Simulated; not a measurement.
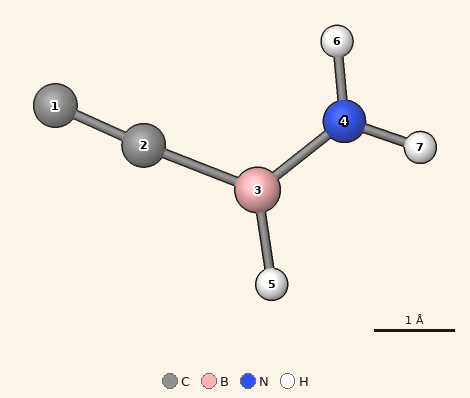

**Figure 1.** The structure (ball-and-stick view, seen on its broad side; atoms are numbered from 1 in the order of the input). Bond lengths as drawn: B–C 1.53 Å, B–H 1.20 Å, B–N 1.39 Å, C–C 1.21 Å and H–N 1.01 Å.

**Single-point calculation of C₂H₃BN**

- system: C₂H₃BN, multiplicity 2
- method: UKS PBE-D4/def2-TZVPP

The geometry is a minimum found at another level. The geometry comes from this level: PBE0-D4/def2-TZVP.

The input:
```yaml
crystal:
  periodic: [false, false, false]
  atoms:
    - {symbol: C, position_ang: [-0.263267, -2.242109, 1.355986]}
    - {symbol: C, position_ang: [-0.340239, -1.310529, 0.583140]}
    - {symbol: B, position_ang: [-0.380265, -0.099991, -0.353909]}
    - {symbol: N, position_ang: [0.488098, 0.961689, -0.159760]}
    - {symbol: H, position_ang: [-1.163031, -0.069799, -1.256405]}
    - {symbol: H, position_ang: [1.165857, 0.987370, 0.583489]}
    - {symbol: H, position_ang: [0.492836, 1.773359, -0.752551]}
basis:
  gaussian: {orbitals: def2-TZVPP}
magnetization: {spin_polarized: true, initial_magnetization: 1}
hamiltonian: {xc: pbe, dispersion: d4}
```

Launch command:
```bash
dft run in.yaml --threads 2 --pin off --events-out ev --progress --plain --max-ram 4352MiB
```

The program's output:
```
Functional definition: PBE
  name "PBE"
  cite "Perdew, Burke & Ernzerhof, Phys. Rev. Lett. 77, 3865 (1996) doi:10.1103/PhysRevLett.77.3865"
  parent pbe
  parameter kappa = 0.804
  parameter beta = 0.06672455060314922
  exchange = pbe_x(kappa = kappa, mu = beta*pi^2/3)
  correlation = pbe_c(beta = beta)
861 factors; their error is unknown
mean field evaluation 1: about -4267.4567 eV, gradient 5.8e1 eV
mean field evaluation 2: about -4208.7541 eV, gradient 1.1e2 eV
mean field evaluation 4: about -4280.8248 eV, gradient 9.7e0 eV
mean field evaluation 8: about -4281.3254 eV, gradient 2.2e-1 eV
mean field evaluation 16: about -4281.3179 eV, gradient 7.1e-3 eV
mean field evaluation 32: about -4279.8942 eV, gradient 1.2e1 eV
mean field -4281.31786492 eV, -157.3355295543 hartree, gradient 3.8e-6 eV, S^2 0.766100; 6 other end points of the search recorded, 0 dependent functions left out
reference -4281.31790264 eV, -157.3355309405 hartree; 14, 13 occupied and 152, 153 virtual orbitals, 861 factors
Total energy: -4281.42227628 eV, -157.3393666011 hartree
```

Key numbers:

```csv
quantity,value
outcome,converged
total energy,−4281.4223 eV
mean-field energy,−4281.3179 eV
dispersion energy,−0.1044 eV
⟨S²⟩,0.766
SCF solution under orbital rotations,stable
hardware,"2 threads of Arm Neoverse V1, 95 GiB of memory available, shared host"
wall time,7.5 s (CPU time 14 s)
peak memory,0.29 GiB
```
